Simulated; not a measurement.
# Structure of HfPt

HfPt in the orthorhombic space group Cmcm; a = 3.378 Å, b = 10.327 Å and c = 4.278 Å. This is the relaxed structure, by r²SCAN.

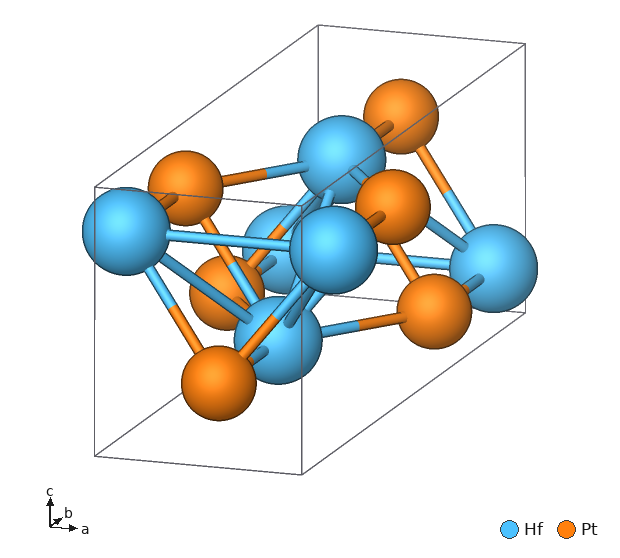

Thin lines mark the conventional cell.

Each Hf has eight Hf and seven Pt neighbours, 2.74–3.63 Å away. Around each Pt lie seven Hf, five at 2.74–2.77 Å and two at 2.95 Å.

With 4 formula units in a cell of 149.2 Å³ the density is 16.63 g/cm³. Whether HfPt takes this structure at room conditions isn't tested here.

Cost of the run (cell relaxation, r2SCAN, HfPt, 4 atoms, k-mesh 12×12×9, cutoff 500 eV): 3 min of wall time on 4 threads of Arm Neoverse V1, shared host.
